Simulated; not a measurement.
# The complex In_Sr-N_O in SrO (Fm-3m) at charge −1

How does the lattice of SrO (Fm-3m) respond to In_Sr-N_O at charge −1, and which states lie at the filling edge? The model is a cell of 54 host atoms with 1 Sr and 1 O taken out and 1 In and 1 N put in.

Program: an electronic-structure code. Level of theory: plane-wave PAW DFT, r2SCAN; relaxation and single points of a defect supercell at fixed charge in a uniform background. Results are calculated unless marked as measured.

### 1. Starting point

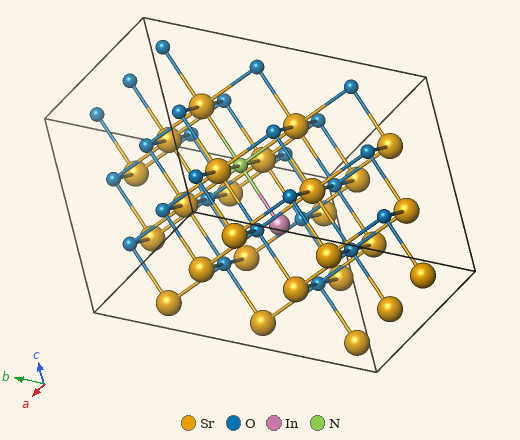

Start, viewed from a free direction; strontium orange, oxygen blue, indium pink, nitrogen green.

The cell holds 54 atoms: 26 Sr, 26 O, 1 In and 1 N. Cell: a = 10.947 Å, b = 10.947 Å, c = 10.947 Å, α = 60.0°, β = 60.0°, γ = 60.0°. It derives from SrO (space group Fm-3m). Nearest the centre at fractional (0.417, 0.583, 0.583): In27 at 1.29 Å, N36 at 1.29 Å, O34 at 2.88 Å, O30 at 2.88 Å, Sr15 at 2.88 Å, Sr11 at 2.88 Å, O52 at 2.88 Å, O48 at 2.88 Å. The cell carries charge −1.

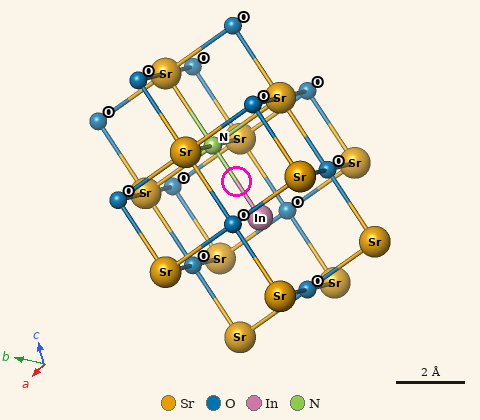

The atoms within 5 Å of the centre. A ring marks the centre wherever it is empty.

As a file:

```xyz
54
Lattice="0.0000 7.7404 7.7404 7.7404 0.0000 7.7404 7.7404 7.7404 0.0000" Properties=species:S:1:pos:R:3 pbc="T T T"
Sr    2.5801    2.5801    2.5801
O     0.0000    0.0000    0.0000
Sr    5.1603    5.1603    2.5801
O     2.5801    2.5801    0.0000
Sr    7.7404    7.7404    2.5801
O     5.1603    5.1603    0.0000
Sr    5.1603    2.5801    5.1603
O     2.5801    0.0000    2.5801
Sr    7.7404    5.1603    5.1603
O     5.1603    2.5801    2.5801
Sr   10.3205    7.7404    5.1603
O     7.7404    5.1603    2.5801
Sr    7.7404    2.5801    7.7404
O     5.1603    0.0000    5.1603
Sr   10.3205    5.1603    7.7404
O     7.7404    2.5801    5.1603
Sr   12.9007    7.7404    7.7404
O    10.3205    5.1603    5.1603
Sr    2.5801    5.1603    5.1603
O     0.0000    2.5801    2.5801
Sr    5.1603    7.7404    5.1603
O     2.5801    5.1603    2.5801
Sr    7.7404   10.3205    5.1603
O     5.1603    7.7404    2.5801
Sr    5.1603    5.1603    7.7404
O     2.5801    2.5801    5.1603
In    7.7404    7.7404    7.7404
O     5.1603    5.1603    5.1603
Sr   10.3205   10.3205    7.7404
O     7.7404    7.7404    5.1603
Sr    7.7404    5.1603   10.3205
O     5.1603    2.5801    7.7404
Sr   10.3205    7.7404   10.3205
O     7.7404    5.1603    7.7404
Sr   12.9007   10.3205   10.3205
N    10.3205    7.7404    7.7404
Sr    2.5801    7.7404    7.7404
O     0.0000    5.1603    5.1603
Sr    5.1603   10.3205    7.7404
O     2.5801    7.7404    5.1603
Sr    7.7404   12.9007    7.7404
O     5.1603   10.3205    5.1603
Sr    5.1603    7.7404   10.3205
O     2.5801    5.1603    7.7404
Sr    7.7404   10.3205   10.3205
O     5.1603    7.7404    7.7404
Sr   10.3205   12.9007   10.3205
O     7.7404   10.3205    7.7404
Sr    7.7404    7.7404   12.9007
O     5.1603    5.1603   10.3205
Sr   10.3205   10.3205   12.9007
O     7.7404    7.7404   10.3205
Sr   12.9007   12.9007   12.9007
O    10.3205   10.3205   10.3205
```

Screening for the image-charge correction: ε∞ = 3.86, ε0 = 21.43, computed on the host (DFPT, PBEsol, on the r2SCAN cell), and a cell off the functional's own equilibrium shifts the ionic part.

The cell's shortest repeat is 10.9 Å.

The run is spin-polarised, with the moment locked to 1 μB.

### 2. Relaxation, r2SCAN

Random displacements of about 0.05 Å break the site symmetry at the start, so that the relaxation can reach a distorted minimum if there is one. Forces are taken at one point at (¼, ¼, ¼). The cell holds 1 electron more than the neutral one, with a uniform background that keeps it neutral on the whole. The electron count is odd, so at least one spin is unpaired; this run locks the moment at 1 μB.

qm1_M1.relax/input.yaml

```yaml
crystal:
  lattice:
    - [0.0, 2.58013597, 2.58013597]
    - [2.58013597, 0.0, 2.58013597]
    - [2.58013597, 2.58013597, 0.0]
  atoms:
    - { symbol: Sr, position: [0.5, 0.5, 0.5] }
    - { symbol: O, position: [0.0, 0.0, 0.0] }
  supercell: [3, 3, 3]
  defects:
    - { substitution: { at: 26, symbol: In } }
    - { substitution: { at: 35, symbol: "N" } }
total_charge: -1
basis:
  ecutwfc: 500
  xc_grid: 2
hamiltonian:
  xc: r2scan
  pseudopotentials: { kind: paw, paw: { folder: soft_1 } }
kpoints:
  mp_grid: { grid: [1, 1, 1], shift: [0.25, 0.25, 0.25] }
magnetization:
  spin_polarized: true
  initial_magnetization: 1
  spin_locking: { lock_magnetization: hard }
scf:
  occupations: { method: fixed }
  max_iter: 100
output:
  forces: true
  charged_corrections:
    epsilon: 3.86
    static_epsilon: 21.43
    defect_position: [0.416667, 0.583333, 0.583333]
relax:
  f_tol: 0.02
  max_steps: 80
  random_displacement: { amplitude: 0.05, seed: 302 }
checkpoint:
  write: "../qm1_M1.relax.run"
  compress: false
  write_wavefunctions: true
  write_every: 100000
```

Started as:

```console
$ dft run input.yaml --threads 4 --pin off --max-ram 15073MiB --backend cpu --events-out ev --progress --plain --runs-dir out
```

Numbers of over 12 decimals in the logs are rounded to 6 here.

The program printed:

```text
[... repeated set-up lines and file paths are left out, and long positions are rounded to six places ...]
Warning: This run holds its total moment fixed (magnetization.spin_locking.lock_magnetization: hard) and mixes its density by anderson or broyden (scf.mixing.algorithm, typed or taken by auto). [...]
Engine: dft, aarch64-unknown-linux-gnu
Pseudopotentials: kind: paw
Pseudopotential: Sr, paw, valence charge 10, recommended cutoff 500 eV (meta_gga), soft_1/Sr.paw
Pseudopotential: O, paw, valence charge 6, recommended cutoff 500 eV (meta_gga), soft_1/O.paw
Pseudopotential: In, paw, valence charge 13, recommended cutoff 500 eV (meta_gga), soft_1/In.paw
Pseudopotential: N, paw, valence charge 5, recommended cutoff 500 eV (meta_gga), soft_1/N.paw
Functional definition: r2SCAN
  parameter k0 = 0.174
  parameter k1 = 0.065
  parameter a1 = 4.9479
  exchange = r2scan_x(k0 = k0, k1 = k1, a1 = a1)
  correlation = r2scan_c
Crystal: 54 atoms, lattice volume = 927.516 Å³
Basis set: ecut = 500 eV, 23505 PW (Γ), exchange–correlation on 160×160×160 points (8 copies of the dense FFT grid, shifted against one another)
Bands: 272, of which v1, the nominal top of the filled ones, is band 218 counted from 1 (217 counted from 0)
Symmetry: 1 space group operations
k-points: 1
Non-local potential: Sr, projectors of the file, l = 0: 3, l = 1: 2, l = 2: 2
Non-local potential: O, projectors of the file, l = 0: 2, l = 1: 2, l = 2: 1
Non-local potential: In, projectors of the file, l = 0: 2, l = 1: 2, l = 2: 2, l = 3: 1
Non-local potential: N, projectors of the file, l = 0: 2, l = 1: 2, l = 2: 1
PAW form: soft (Blöchl's): semilocal exchange-correlation on the pseudo side does not see the compensation charge
PAW frozen core: Sr, regenerated for the run's functional (the file was generated under x = pbe(κ = 0.804, μ = 0.219515), c = pbe(β = 0.066725))
PAW frozen core: O, regenerated for the run's functional (the file was generated under x = pbe(κ = 0.804, μ = 0.219515), c = pbe(β = 0.066725))
PAW frozen core: In, regenerated for the run's functional (the file was generated under x = pbe(κ = 0.804, μ = 0.219515), c = pbe(β = 0.066725))
PAW frozen core: N, regenerated for the run's functional (the file was generated under x = pbe(κ = 0.804, μ = 0.219515), c = pbe(β = 0.066725))
PAW one-centre angular grid: Sr, 302 points (default); XC on 160 Gauss nodes
PAW one-centre angular grid: O, 302 points (default); XC on 160 Gauss nodes
PAW one-centre angular grid: In, 590 points (default); XC on 160 Gauss nodes
PAW one-centre angular grid: N, 302 points (default); XC on 160 Gauss nodes
Initial density: superposition of atomic densities (chi_scale 0.1, normalization cell, long waves kept (reshape's long-wave potential 0.14 eV rms))
Starting moments: Σ|m| = 1 μB on 54 of 54 sites
Initial wavefunctions: pseudopotential atomic-orbital guess
Functional: x = r2scan, c = r2scan; τ floored in thin density (d = 2e-4 eV/Å³)
SCF iter   1: F=—  HF=-113291.545845 eV  |F-HF|=—  |Δ(HF+E_count)|=         —  Δρ=4.12e-2 (↑4.12e-2 ↓4.06e-2)  dr2=6.38e1  dr2_τ=5.93e-1  dr2_m=9.16e-3  M=1.000 μB ∫|m|=1.016 μB  β_m=1.20  ethr=3.10e-3  ⟨swp⟩=12.0  Hψ=3265  notcnv=0  defer=106
preconditioner: auto → Resta (q_TF=auto, 2.405 Å⁻¹)  ε∞=3.2  [insulator: Δε(μ)=0.065 eV  Ē_g=15.946 eV  n_scr=228 (ndim 8)  ℏωp=23.9 eV  f_vac=0.000  ε∞_Penn≈3.2]
spin=Collinear: Resta preconditioning applied to the charge; magnetization (m = ρ↑ − ρ↓) channel mixes plain (no charge-response kernel on spin).
SCF iter   2: F=—  HF=-113285.487174 eV  |F-HF|=—  |Δ(HF+E_count)|=    6.06e0  Δρ=1.62e-2 (↑1.57e-2 ↓1.62e-2)  dr2=1.12e1  dr2_τ=2.33e-1  dr2_m=5.74e-2  M=1.000 μB ∫|m|=1.119 μB  β_m=1.20  ethr=3.10e-3  ⟨swp⟩=7.0  Hψ=1196  notcnv=0  defer=103  κ⁻¹=1.0e0(r=1)
SCF iter   3: F=—  HF=-113285.749449 eV  |F-HF|=—  |Δ(HF+E_count)|=   2.62e-1  Δρ=1.05e-2 (↑1.05e-2 ↓1.05e-2)  dr2=4.96e0  dr2_τ=3.86e-2  dr2_m=5.46e-3  M=1.000 μB ∫|m|=1.180 μB  β_m=1.20  ethr=2.58e-3  ⟨swp⟩=3.0  Hψ=681  notcnv=0  defer=103  κ⁻¹=3.5e-2(r=2)
SCF iter   4: F=—  HF=-113286.873826 eV  |F-HF|=—  |Δ(HF+E_count)|=    1.12e0  Δρ=5.04e-3 (↑4.76e-3 ↓5.04e-3)  dr2=9.67e-1  dr2_τ=8.73e-3  dr2_m=1.05e-2  M=1.000 μB ∫|m|=1.201 μB  β_m=1.20  ethr=1.14e-3  ⟨swp⟩=4.5  Hψ=878  notcnv=0  defer=104  κ⁻¹=1.1e-2(r=3)
SCF iter   5: F=—  HF=-113287.064716 eV  |F-HF|=—  |Δ(HF+E_count)|=   1.91e-1  Δρ=2.22e-3 (↑2.22e-3 ↓2.10e-3)  dr2=1.40e-1  dr2_τ=1.99e-3  dr2_m=1.97e-3  M=1.000 μB ∫|m|=1.194 μB  β_m=1.20  ethr=2.22e-4  ⟨swp⟩=5.0  Hψ=844  notcnv=0  defer=105  κ⁻¹=2.2e-3(r=4)
SCF iter   6: F=—  HF=-113287.091625 eV  |F-HF|=—  |Δ(HF+E_count)|=   2.69e-2  Δρ=1.34e-3 (↑1.31e-3 ↓1.34e-3)  dr2=5.01e-2  dr2_τ=7.19e-4  dr2_m=5.25e-4  M=1.000 μB ∫|m|=1.188 μB  β_m=1.20  ethr=3.22e-5  ⟨swp⟩=4.0  Hψ=607  notcnv=0  defer=105  κ⁻¹=6.3e-4(r=5)
SCF iter   7: F=—  HF=-113287.107362 eV  |F-HF|=—  |Δ(HF+E_count)|=   1.57e-2  Δρ=4.11e-4 (↑4.11e-4 ↓4.01e-4)  dr2=4.00e-3  dr2_τ=8.74e-5  dr2_m=3.77e-5  M=1.000 μB ∫|m|=1.187 μB  β_m=1.20  ethr=1.15e-5  ⟨swp⟩=5.0  Hψ=628  notcnv=0  defer=105  κ⁻¹=1.1e-4(r=6)
SCF iter   8: F=—  HF=-113287.111276 eV  |F-HF|=—  |Δ(HF+E_count)|=   3.91e-3  Δρ=2.01e-4 (↑2.01e-4 ↓2.01e-4)  dr2=9.80e-4  dr2_τ=1.96e-5  dr2_m=1.99e-6  M=1.000 μB ∫|m|=1.188 μB  β_m=1.20  ethr=9.19e-7  ⟨swp⟩=2.0  Hψ=713  notcnv=0  defer=105  κ⁻¹=1.3e-5(r=7)
SCF iter   9: F=—  HF=-113287.111779 eV  |F-HF|=—  |Δ(HF+E_count)|=   5.03e-4  Δρ=9.29e-5 (↑9.29e-5 ↓9.26e-5)  dr2=1.78e-4  dr2_τ=4.58e-6  dr2_m=8.36e-7  M=1.000 μB ∫|m|=1.188 μB  β_m=1.20  ethr=2.25e-7  ⟨swp⟩=2.0  Hψ=623  notcnv=0  defer=105  κ⁻¹=2.0e-6(r=8)
SCF iter  10: F=—  HF=-113287.111890 eV  |F-HF|=—  |Δ(HF+E_count)|=   1.11e-4  Δρ=3.21e-5 (↑3.07e-5 ↓3.21e-5)  dr2=1.53e-5  dr2_τ=6.06e-7  dr2_m=2.69e-7  M=1.000 μB ∫|m|=1.187 μB  β_m=1.20  ethr=4.08e-8  ⟨swp⟩=2.0  Hψ=735  notcnv=0  defer=105  κ⁻¹=5.0e-6(r=8)
SCF iter  11: F=-113287.111903 eV  HF=-113287.111900 eV  |F-HF|=3.45e-6  |Δ(HF+E_count)|=   9.22e-6  Δρ=1.94e-5 (↑1.94e-5 ↓1.83e-5)  dr2=6.15e-6  dr2_τ=1.78e-7  dr2_m=3.26e-8  M=1.000 μB ∫|m|=1.187 μB  ethr=2.30e-9  ⟨swp⟩=4.5  Hψ=1552  notcnv=0
SCF 1 converged in 11 iterations: F = -113287.111903 eV  dr2 = 6.15e-6
  greatest PAW one-centre occupation: 0.989 electrons in one spin orbital (limit 2), on the Sr atom at site 16 (counted from 0), in its partial waves of l = 0
relax step   1: F+E_penalty+E_count = -113287.11190305 eV  Δ(F+E_penalty+E_count) = +0.000e0 eV  max|allowed force component| = 1.137e0 eV/Å  Δτ_max = 0.0000 Å  (11 SCF iters, dr2 threshold 1.00e-5 eV, accepted)
[...]
SCF iter   4: F=—  HF=-113288.202400 eV  |F-HF|=—  |Δ(HF+E_count)|=   1.81e-5  Δρ=4.17e-5 (↑4.09e-5 ↓4.17e-5)  dr2=5.43e-5  dr2_τ=8.43e-7  dr2_m=3.41e-7  M=1.000 μB ∫|m|=1.187 μB  β_m=1.20  ethr=1.60e-7  ⟨swp⟩=3.0  Hψ=798  notcnv=0  defer=102  κ⁻¹=8.6e-4(r=3)
SCF iter   5: F=—  HF=-113288.204099 eV  |F-HF|=—  |Δ(HF+E_count)|=   1.70e-3  Δρ=2.40e-5 (↑2.40e-5 ↓2.39e-5)  dr2=1.99e-5  dr2_τ=2.27e-7  dr2_m=5.04e-8  M=1.000 μB ∫|m|=1.187 μB  β_m=1.20  ethr=1.25e-8  ⟨swp⟩=2.0  Hψ=618  notcnv=0  defer=102  κ⁻¹=4.3e-4(r=4)
SCF iter   6: F=—  HF=-113288.204102 eV  |F-HF|=—  |Δ(HF+E_count)|=   2.70e-6  Δρ=1.02e-5 (↑1.02e-5 ↓9.60e-6)  dr2=2.83e-6  dr2_τ=5.21e-8  dr2_m=4.40e-8  M=1.000 μB ∫|m|=1.187 μB  β_m=1.20  ethr=4.58e-9  ⟨swp⟩=2.0  Hψ=618  notcnv=0  defer=102  κ⁻¹=9.0e-5(r=5)
SCF iter   7: F=—  HF=-113288.204102 eV  |F-HF|=—  |Δ(HF+E_count)|=   7.67e-7  Δρ=4.48e-6 (↑4.47e-6 ↓4.48e-6)  dr2=3.93e-7  dr2_τ=1.10e-8  dr2_m=3.82e-9  M=1.000 μB ∫|m|=1.187 μB  β_m=1.20  ethr=6.51e-10  ⟨swp⟩=3.0  Hψ=965  notcnv=0  defer=102  κ⁻¹=1.8e-5(r=6)
SCF iter   8: F=—  HF=-113288.204103 eV  |F-HF|=—  |Δ(HF+E_count)|=   1.83e-7  Δρ=2.78e-6 (↑2.77e-6 ↓2.78e-6)  dr2=1.46e-7  dr2_τ=3.79e-9  dr2_m=3.62e-10  M=1.000 μB ∫|m|=1.187 μB  β_m=1.20  ethr=2.30e-11  ⟨swp⟩=4.0  Hψ=1585  notcnv=0  κ⁻¹=2.7e-6(r=7)
SCF iter   9: F=-113288.204103 eV  HF=-113288.204103 eV  |F-HF|=6.53e-9  |Δ(HF+E_count)|=   8.70e-8  Δρ=7.76e-7 (↑7.43e-7 ↓7.76e-7)  dr2=1.27e-8  dr2_τ=2.78e-10  dr2_m=2.96e-10  M=1.000 μB ∫|m|=1.187 μB  ethr=2.30e-11  ⟨swp⟩=3.5  Hψ=1501  notcnv=0
SCF 24 converged in 9 iterations: F = -113288.204103 eV  dr2 = 1.27e-8
relax step  24: F+E_penalty+E_count = -113288.20410267 eV  Δ(F+E_penalty+E_count) = -1.927e-4 eV  max|allowed force component| = 4.376e-3 eV/Å  Δτ_max = 0.0123 Å  (9 SCF iters, accepted)
NSCF: frozen V_eff on 1 k-points
the band table was solved once a step of the walk had ended and its energy, with any forces and stress, was formed, with the checks that follow a solve (2780 applications of the Hamiltonian). They found nothing against the state; [...]
iter 1 solved again at ethr=2.94e-12 eV; its pass at ethr=3.10e-3 eV (dr2=1.28e-8 eV) is discarded
SCF iter   1: F=—  HF=-113288.204103 eV  |F-HF|=—  |Δ(HF+E_count)|=         —  Δρ=7.75e-7 (↑7.42e-7 ↓7.75e-7)  dr2=1.26e-8  dr2_τ=2.76e-10  dr2_m=2.97e-10  M=1.000 μB ∫|m|=1.187 μB  β_m=1.20  ethr=2.94e-12  ⟨swp⟩=2.0  Hψ=1771  notcnv=0
SCF iter   2: F=-113288.204103 eV  HF=-113288.204103 eV  |F-HF|=4.31e-9  |Δ(HF+E_count)|=   3.54e-9  Δρ=5.49e-7 (↑5.49e-7 ↓5.49e-7)  dr2=7.32e-9  dr2_τ=1.31e-10  dr2_m=1.59e-11  M=1.000 μB ∫|m|=1.187 μB  ethr=2.91e-12  ⟨swp⟩=3.0  Hψ=1044  notcnv=0
SCF 25 converged in 2 iterations: F = -113288.204103 eV  dr2 = 7.32e-9
NSCF: frozen V_eff on 1 k-points
the band table was solved once a step of the walk had ended and its energy, with any forces and stress, was formed, with the checks that follow a solve (1918 applications of the Hamiltonian). They found nothing against the state; [...]
SCF converged after 2 iterations
Stability not checked: this state was not tested for a lower state beside it, because the mixer in use, unlike msr1, does not test its closes by its own steps (another_mixer; see scf.mixing.algorithm and scf.lower_state_search)
Magnetization: 1.0000 μB (218.0000 up, 217.0000 down)
Absolute magnetization: 1.1845 μB (∫|ρ↑−ρ↓|, with the PAW one-centre terms)
Spin contamination: 0.0055 ħ² per cell (⟨S²⟩ above its minimum at these occupations)
Per-site moments (μB) at R_I (Å): [(3.573762566977893e-5, 1.056694), (0.00766274, 1.052747), (3.231216800116172e-5, 1.060519), [... 51 left out ...]
Free energy (F): -113288.204103 eV
Harris-Foulkes:  -113288.204103 eV  (|F-HF|=4.31e-9)
Internal energy: -113288.204103 eV  (E = F + TS)
E sigma→0 (E₀):  -113288.204103 eV
Fermi energy:    9.644432 (↑ 9.644432, ↓ 8.444617) eV
--- Per-component energies (eV) ---
  E_band       = -1875.618856
  E_kinetic    = 10904.866846
  E_local      = -24321.766728  (includes V_loc(G=0)·N_el)
  E_nonlocal   = 7757.858309
  E_hartree    = 6658.871257
  E_xc         = -6389.922524
  E_vxc        = -7362.284487  (∫ρ·V_xc dr)
  E_paw        = -79147.858372  (= ΣΔE_a)
  E_vpaw       = -2595.317490  (= ΣTr[D̂ρ^β])
  E_aug_tail   = 0.007016  (compensation charges beyond the density's cutoff)
  E_vtau       = 423.275325  (kinetic-family band-sum trace: ∫τ·v_τ [+ j·A + Jᵃ·Aᵃ] dr)
  E_ewald      = -28746.568481
  E_core_change = -3.691426  (= ΣΔE_core)
  E_smearing   = -0.000000  (= −TS)
  E_closure    = -0.000000  (closes the sum)
  E_deformation_potential = -18.459938  (in the stress; not in F)
  Σ components = -113288.204103   (vs F -113288.204103, Δ=0.00e0)
--- Forces (eV/Å), atoms counted from 1 ---
  atom   1  Sr     0.00031190    -0.00008269    -0.00009109
  atom   2  O      0.00069973     0.00053445    -0.00009494
  [... 8 atoms left out ...]
  atom  11  Sr    -0.00040937    -0.00056044     0.00027227
  [... 3 atoms left out ...]
  atom  15  Sr    -0.00013736    -0.00117855    -0.00024024
  [... 11 atoms left out ...]
  atom  27  In    -0.00215444    -0.00357921     0.00040964
  [... 1 atom left out ...]
  atom  29  Sr    -0.00024682    -0.00040795     0.00036564
  atom  30  O     -0.00084761    -0.00130070     0.00139555
  [... 2 atoms left out ...]
  atom  33  Sr    -0.00017562     0.00017341     0.00025443
  atom  34  O     -0.00017930     0.00434807    -0.00123309
  [... 1 atom left out ...]
  atom  36  N      0.00381047     0.00092229    -0.00022988
  [... 11 atoms left out ...]
  atom  48  O      0.00024213    -0.00121119     0.00113805
  [... 3 atoms left out ...]
  atom  52  O      0.00062647     0.00059042    -0.00360755
  [... 2 atoms left out ...]
  max |Σ_I F_I| component: 1.64e-2 eV/Å
--- Charged-cell corrections in eV (Makov–Payne, q = -1.000 e, ε = 21.430) ---
  F (periodic)     = -113288.204103  (uncorrected; the corrections below are reported, never added to it)
  E_corr1          = +0.099502  (monopole, q²α_M/2εL)
  F Makov-Payne    = -113288.104601  (F + E_corr1; no measured alignment; for a localised charge, not one spread in a band: unchecked)
  no potential alignment in this run, which stands beside a crystal: run the host's input off dft write-host-input, and read the two finished runs by dft place-levels (neither reads a slab, a wire or a sheet, whose cell leaves a vacuum)
--- Band table (eV) ---
  k-point 0 ↑: bands = ["-25.9287", "-25.8881", "-25.8652", "-25.8605", [... 264 left out ...] "15.5352", "15.5436", "15.5720", "15.7282"]
  k-point 0 ↓: bands = ["-25.9284", "-25.8881", "-25.8647", "-25.8606", [... 264 left out ...] "15.5430", "15.5476", "15.5830", "15.7542"]
--- Relaxed structure (24 steps of the walk, 19 accepted, 0 SCFs on fresh bases) ---
  F+E_penalty+E_count = -113288.20410267 eV   max|allowed force component| = 4.376e-3 eV/Å
  atoms:
    - { symbol: Sr, position: [0.164934, 0.167488, 0.167179] }
    - { symbol: O, position: [0.008281, -0.003891, -0.004780] }
    [... 8 atoms left out ...]
    - { symbol: Sr, position: [0.161656, 0.499764, 0.837380] }
    [... 3 atoms left out ...]
    - { symbol: Sr, position: [0.161874, 0.837494, 0.499305] }
    [... 11 atoms left out ...]
    - { symbol: In, position: [0.464282, 0.520839, 0.521826] }
    [... 1 atom left out ...]
    - { symbol: Sr, position: [0.502150, 0.497118, 0.833599] }
    - { symbol: O, position: [0.328458, 0.334955, 0.669012] }
    [... 2 atoms left out ...]
    - { symbol: Sr, position: [0.502281, 0.833754, 0.496673] }
    - { symbol: O, position: [0.327928, 0.669785, 0.334036] }
    [... 1 atom left out ...]
    - { symbol: N, position: [0.337904, 0.659540, 0.659362] }
    [... 11 atoms left out ...]
    - { symbol: O, position: [0.675947, 0.322763, 0.678876] }
    [... 3 atoms left out ...]
    - { symbol: O, position: [0.676573, 0.679605, 0.321920] }
    [... 2 atoms left out ...]
```

Wall time 16 min (4 threads of Arm Neoverse V2, shared host); peak memory 4 GiB.

(Continued in part 2 of 2.)

[Logs are printed without paths, hosts, clocks, repeated set-up lines and the standing remarks that a program may print on its own settings, such as how far it seeks lower states.]

[Hosts, paths, dates, database ids (printed as entryN), source tags and the programs' standing remarks are cut or masked in the printed files.]

[A defect's name tells the site on which it was built; relaxed atoms can leave that site.]

[For some hosts the program warned that the k-mesh of the response run may be too coarse for force constants and the static dielectric constant; such warnings are not shown here.]
